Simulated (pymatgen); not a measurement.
# Which cubic lattice, and how large?

The plot shows the powder lines of a cubic crystal, for Cu Kα radiation (1.5418 Å). The first six lines stand at 2θ = 14.99°, 28.92°, 30.24°, 35.06°, 46.07° and 50.42°. What is the lattice, and how long is the edge of its cell?

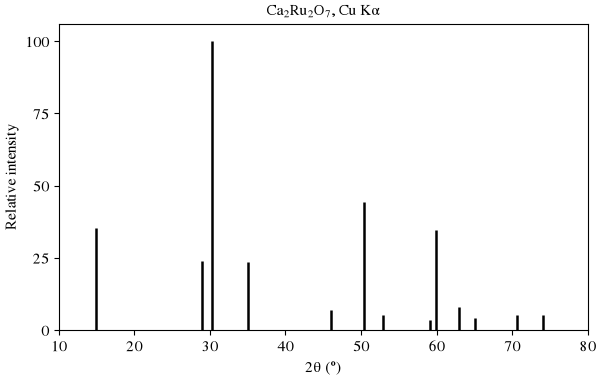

**Answer.**

For a cubic cell sin² θ = λ²(h² + k² + l²)/(4a²), so the values of sin² θ stand to each other as sums of three squares. Divided by the first they become whole only when multiplied by 3:

```
2θ (°)   sin² θ  ratio to the first  × 3  hkl   a (Å)
 14.99  0.01701               1.000    3  111  10.237
 28.92  0.06235               3.665   11  311  10.240
 30.24  0.06804               3.999   12  222  10.238
 35.06  0.09072               5.332   16  400  10.238
 46.07  0.15311               8.999   27  333  10.237
 50.42  0.18142              10.663   32  440  10.239
```

The sums 3, 11, 12, 16, 27, 32 belong to indices that are all even or all odd ((111), (311), (222), (400), (333), (440)), which marks a face-centred lattice. Each line then gives a = λ√(h² + k² + l²)/(2 sin θ); the mean is 10.238 Å. The lines were computed for Ca₂Ru₂O₇ (space group Fd3̄m) with a = 10.238 Å. Lines under 1 % of the strongest are left out.

Run time: 1.6 s on 1 thread of Arm Neoverse V2, shared host (pymatgen, X-ray powder pattern, Ca2Ru2O7).
